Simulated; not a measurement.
# How the magnetic order of KMnF₃ melts

KMnF₃, cubic, space group Pm3̄m (No. 221); a = 4.189 Å. Classical Heisenberg spins (768 of them), simulated by Monte Carlo with exchange couplings computed with PBEsol with a Hubbard term (U − J = 4.0 eV on Mn, a chosen value on which the result depends).

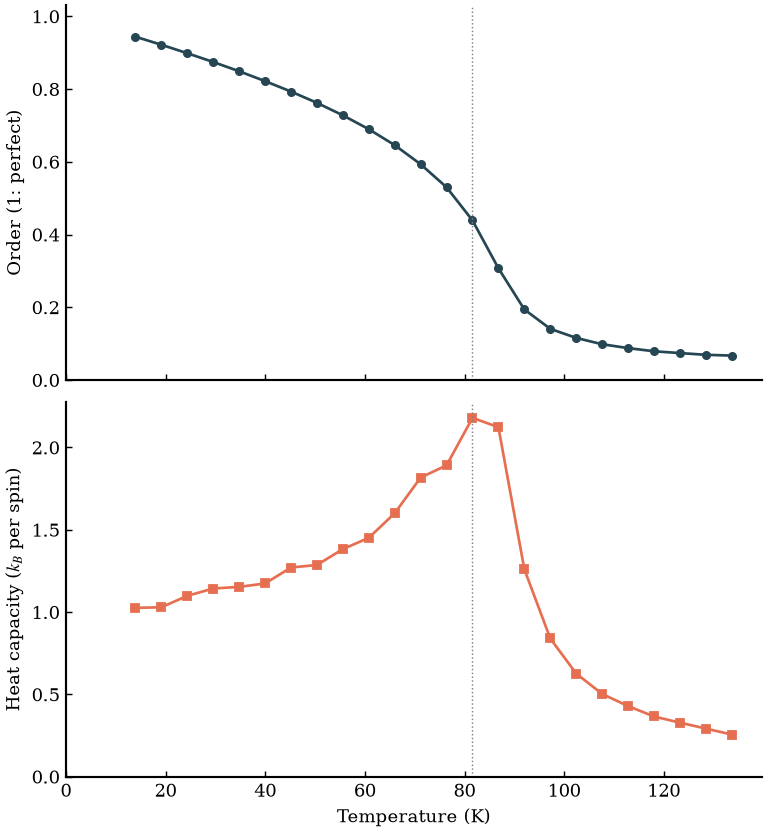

The heat capacity peaks near 81 K, where the antiferromagnetic order breaks down; the grid of temperatures makes this uncertain by some 5 K. Mean-field theory with the same couplings puts the transition at 118 K, about 50 % higher, because it leaves out the fluctuations of neighbouring spins. Couplings and temperature belong to the order that was computed; the real material may order differently. Above the peak a little order remains because the simulated piece of crystal is finite, and the scatter of the points is statistical. Towards low temperature the heat capacity tends to one k_B per spin, not to zero: the spins are classical vectors.

Run time: 84 s on 4 threads of Arm Neoverse V1, shared host (SCF, exchange couplings and bands, from a saved state, PBEsol+U, spin-polarised, KMnF3, 10 atoms, k-mesh 3×6×6, cutoff 420 eV). The earlier runs whose files it reads are not counted.
